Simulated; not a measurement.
# Phonons of AlRh under compression and expansion

AlRh (space group Pm3̄m, No. 221); a = 2.972 Å. Phonons computed with PBEsol in the unnamed code at this volume V and at 0.97 and 1.03 V.

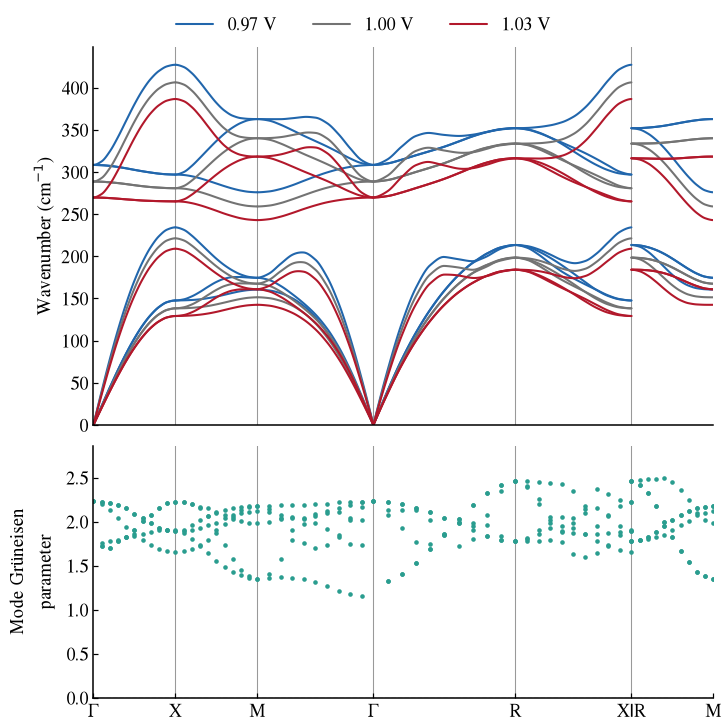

From 97 to 103 % of the volume the highest frequency goes from 427 cm⁻¹ to 386 cm⁻¹. Every branch softens as the crystal expands. The lower panel gives the mode Grüneisen parameters, −d ln ω / d ln V, one dot for each branch and wavevector. Their median on this path is 1.99.

The structure is taken as given: this run doesn't tell whether it is the form that the compound takes at room conditions.

Measured cost of this study's runs, whether or not they are used above (unnamed code, PBEsol, AlRh, 2 atoms, cutoff 420 eV), all on 4 threads of Arm Neoverse V1, shared host:

| run | k-mesh | q-mesh | runs | wall time |
| --- | --- | --- | --- | --- |
| SCF | 6×6×6 | – | 1 | 0.41 s |
| cell relaxation | 14×14×14 | – | 1 | 3 s |
| cell relaxation | 16×16×16 | – | 1 | 2.7 s |
| DFPT phonons | 16×16×16 | – | 1 | 8.8 s |
| DFPT phonons | 16×16×16 | 4×4×4 | 3 | 4.4 to 5.5 min each |
| SCF | 16×16×16 | – | 2 | 0.93 to 1.1 s each |
